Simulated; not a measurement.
# NaVS₂: which moments are parallel?

NaVS₂ in the trigonal space group R3m. Collinear spins, PBEsol+U. Arrows show the moments; their direction in space is only a way to draw them. Other atoms are drawn small. Thin lines mark a cell that repeats in the calculation.

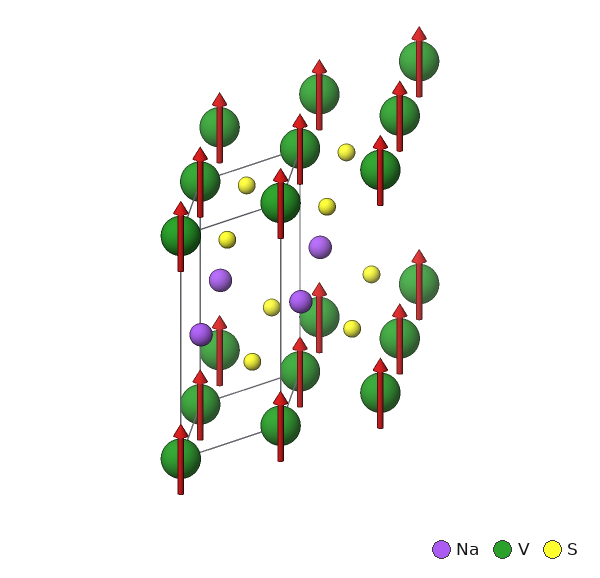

The V atoms carry 1.62 μB each, as the program attributes them to the atoms. The cell that ran holds one such atom, so the moments of all V atoms are parallel by construction. One run doesn't tell whether another order has a lower energy.

Measured cost: 71 s on 4 threads of Intel Xeon Platinum 8488C (Sapphire Rapids), shared host (SCF, PBEsol+U, spin-polarised, NaVS2, 4 atoms, k-mesh 10×10×10, cutoff 420 eV).
